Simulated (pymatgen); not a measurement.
# PbO: X-ray and neutron lines compared

PbO (space group Pca2₁, No. 29), a = 5.791 Å, b = 5.955 Å and c = 5.452 Å (computed by DFT). The two patterns below are simulations from the same structure, for Co Kα radiation (1.7903 Å) and neutrons of 1.622 Å (without magnetic scattering). The axis Q = 4π sin θ/λ doesn’t depend on the wavelength, so lines of the same planes stand at the same place.

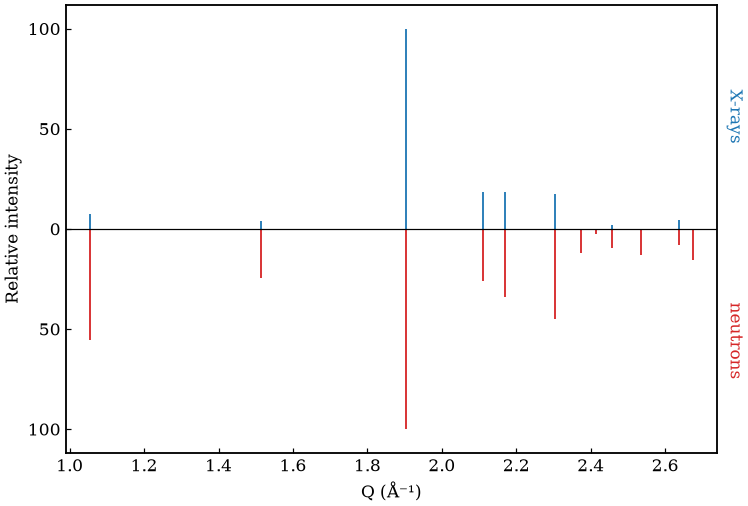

(111), at d = 3.303 Å, is the strongest line with both in the range shown. (010) goes from 7 % with X-rays to 55 % with neutrons. X-rays scatter from electrons, so Pb with 82 of them outweighs O with 8, and the atoms' scattering falls off towards high Q. Neutrons scatter from nuclei, without such a fall-off, and with scattering lengths that have nothing to do with the number of electrons: 9.4 fm for Pb and 5.8 fm for O. The X-ray pattern was computed with B factors of 0.3 to 0.5 Å², the neutron pattern with the atoms at rest. Both patterns are scaled to their strongest line in the range shown; lines under about 1 % are missing. The run says nothing on whether this crystal structure is the stable one.

Wall times of the underlying runs (pymatgen, PbO), all on 1 thread of Intel Xeon Platinum 8488C (Sapphire Rapids), shared host:

| run | wall time |
| --- | --- |
| X-ray powder pattern | 2.4 s |
| neutron powder pattern | 2.2 s |
